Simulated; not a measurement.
# Magnetic order in a calculation of Tl₂NiF₄

Tl₂NiF₄ (space group I4/mmm, No. 139). Collinear spins, PBEsol+U. Red arrows stand for moments up, blue ones for moments down; the arrows' direction in space is only a way to draw them. Other atoms are drawn small. Thin lines mark a cell that repeats in the calculation.

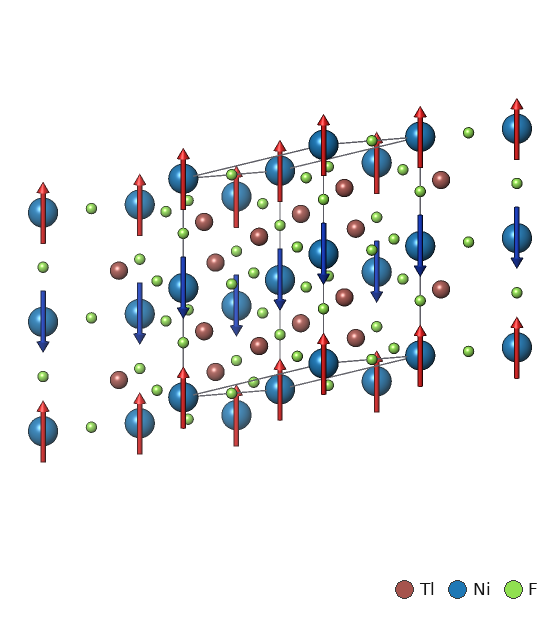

The Ni atoms carry 1.73 μB each, as the program attributes them to the atoms. Counted once each, as many moments point up as down, so the order is antiferromagnetic; the picture shows some atoms more than once. Seen from any one Ni atom, of the 4 Ni at 4.05 Å, 2 are parallel and 2 antiparallel; all four Ni at 5.73 Å are antiparallel. Whether this order is the lowest in energy takes runs of other orders to tell.

Measured cost: 24 s on 4 threads of Intel Xeon Platinum 8488C (Sapphire Rapids), shared host (SCF, PBEsol+U, spin-polarised, Tl2NiF4, 14 atoms, k-mesh 8×4×8, cutoff 420 eV).
